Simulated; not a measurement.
# Run report: C$_{2}$H$_{4}$ClN, single-point calculation

The run: single-point calculation of C$_{2}$H$_{4}$ClN. Method and program: RKS PBE0-D4/def2-TZVPPD.

The geometry: rigid move from PBE0-D4/def2-TZVP.

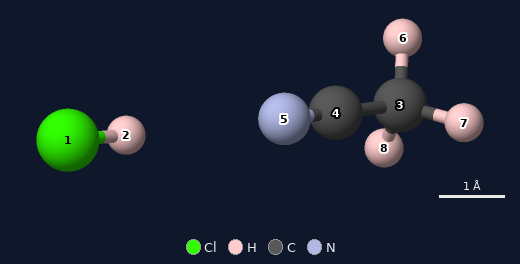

Fig. 1: The structure (ball-and-stick view, seen at a tilt; atoms are numbered from 1 in the order of the input).

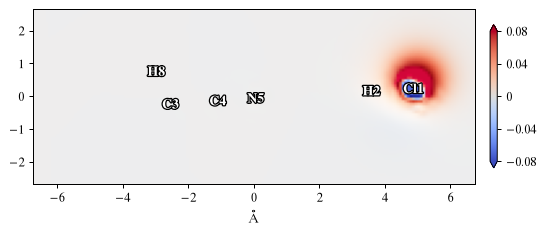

Fig. 2: The HOMO on the plane of atoms C4, C3 and H8 (values in Å⁻³ᐟ²; the overall sign is arbitrary). Its energy is −9.08 eV.

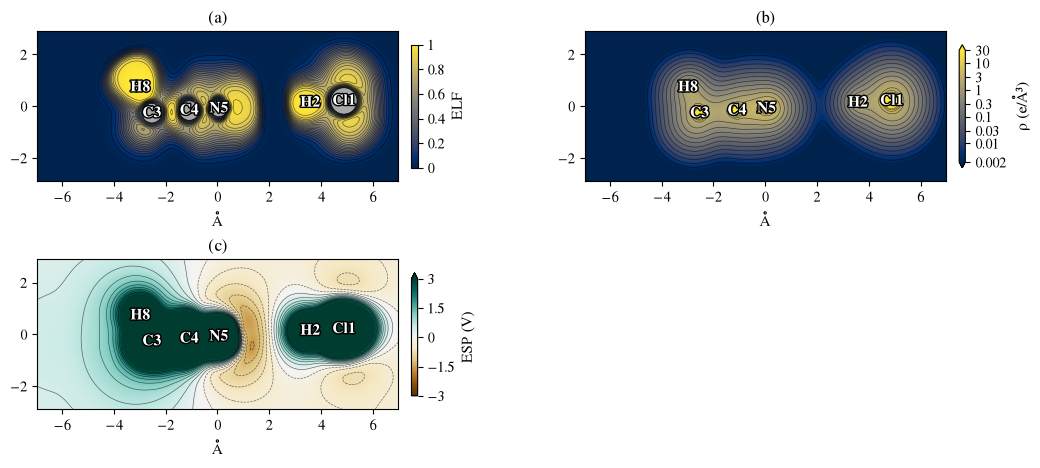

Fig. 3: (a) ELF; (b) total electron density; (c) electrostatic potential on the plane of atoms C4, C3 and H8. Grey discs, where drawn, cover atomic cores. Atoms in the plane: Cl, H, C and N. C–N (1.15 Å): ρ is about 3.7 e/Å³ halfway; the ELF peaks at about 0.85 between the atoms (a double or triple bond).

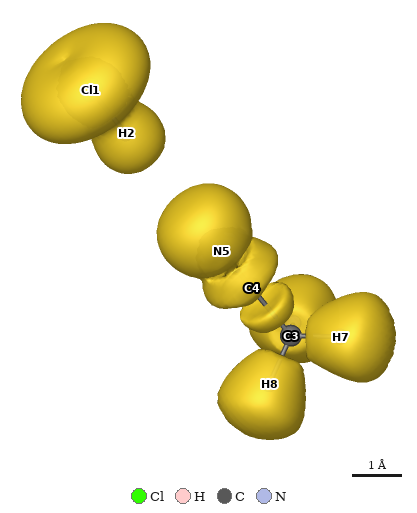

Fig. 4: Isosurface of the electron localisation function at 0.75 (yellow), seen at an oblique angle. Core shells and regions of very low density are left out. Along the contacts the grid gives the following. C–N (1.15 Å): the ELF peaks at about 0.85 between the atoms (a double or triple bond). C–C (1.45 Å): the ELF peaks at about 0.95 between the atoms (localised, shared-pair bonding).

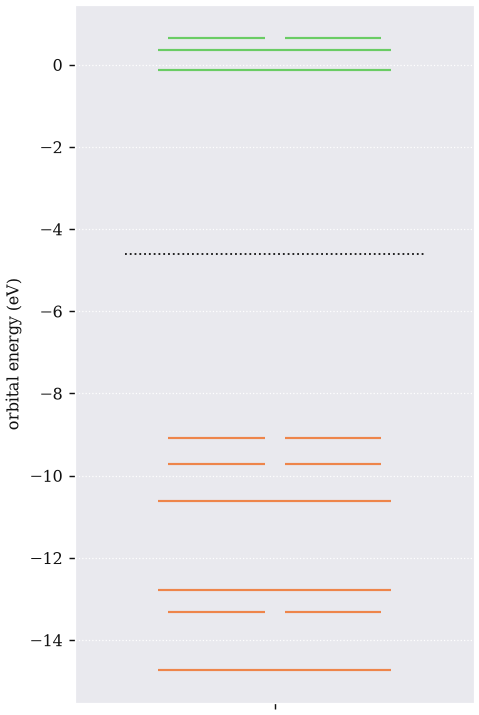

Fig. 5: Orbital energies near the frontier; the dotted line parts filled from empty levels, and levels within 0.02 eV of each other stand side by side. Highest filled −9.08 eV, lowest empty −0.12 eV, 8.96 eV apart.

The input and output of the run follow.

The input:
```yaml
crystal:
  periodic: [false, false, false]
  atoms:
    - {symbol: Cl, position_ang: [-1.548433, 0.730914, -3.792773]}
    - {symbol: H, position_ang: [-1.079532, 0.499333, -2.603754]}
    - {symbol: C, position_ang: [1.228172, -0.572111, 2.977553]}
    - {symbol: C, position_ang: [0.674072, -0.321385, 1.664589]}
    - {symbol: N, position_ang: [0.235224, -0.122601, 0.623941]}
    - {symbol: H, position_ang: [2.317473, -0.594608, 2.922950]}
    - {symbol: H, position_ang: [0.922950, 0.216624, 3.666600]}
    - {symbol: H, position_ang: [0.871205, -1.531485, 3.354675]}
basis:
  gaussian: {orbitals: "def2-TZVPPD.json"}
hamiltonian: {xc: pbe0, dispersion: d4}
output: {orbitals: {seedname: orbitals}}
```

Launch command:
```bash
dft run in.yaml --threads 4 --pin off --events-out ev --progress --plain --max-ram 9574MiB
```

Log:
```
Functional definition: PBE0
  name "PBE0"
  cite "Adamo & Barone, J. Chem. Phys. 110, 6158 (1999) doi:10.1063/1.478522"
  cite "Perdew, Burke & Ernzerhof, Phys. Rev. Lett. 77, 3865 (1996) doi:10.1103/PhysRevLett.77.3865"
  parent pbe
  parameter a = 0.25
  parameter kappa = 0.804
  parameter beta = 0.06672455060314922
  exchange = (1 - a)*pbe_x(kappa = kappa, mu = beta*pi^2/3) + a*exact_x
  correlation = pbe_c(beta = beta)
1097 factors; their error is unknown
mean field evaluation 1: about -16139.5150 eV, gradient 5.0e1 eV
mean field evaluation 2: about -16137.0815 eV, gradient 5.9e1 eV
mean field evaluation 4: about -16144.8033 eV, gradient 1.8e0 eV
mean field evaluation 8: about -16144.8099 eV, gradient 2.6e-2 eV
mean field evaluation 16: about -16144.8442 eV, gradient 2.0e-5 eV
mean field -16144.84418447 eV, -593.3120804109 hartree, gradient 2.0e-5 eV, S^2 0.000000; 0 other end points of the search recorded, 0 dependent functions left out
reference -16144.84423359 eV, -593.3120822159 hartree; 20, 20 occupied and 210, 210 virtual orbitals, 1097 factors
Total energy: -16144.90849557 eV, -593.3144438001 hartree
```

Summary:

| quantity | value |
| --- | --- |
| outcome | converged |
| total energy | −16144.9085 eV |
| mean-field energy | −16144.8442 eV |
| dispersion energy | −0.0643 eV |
| SCF solution under orbital rotations | stable |
| HOMO | −9.08 eV |
| LUMO | −0.12 eV |
| hardware | 4 threads of Arm Neoverse V1, 23 GiB of memory available, shared host |
| wall time | 2.1 s (CPU time 7.5 s) |
| peak memory | 0.5 GiB |
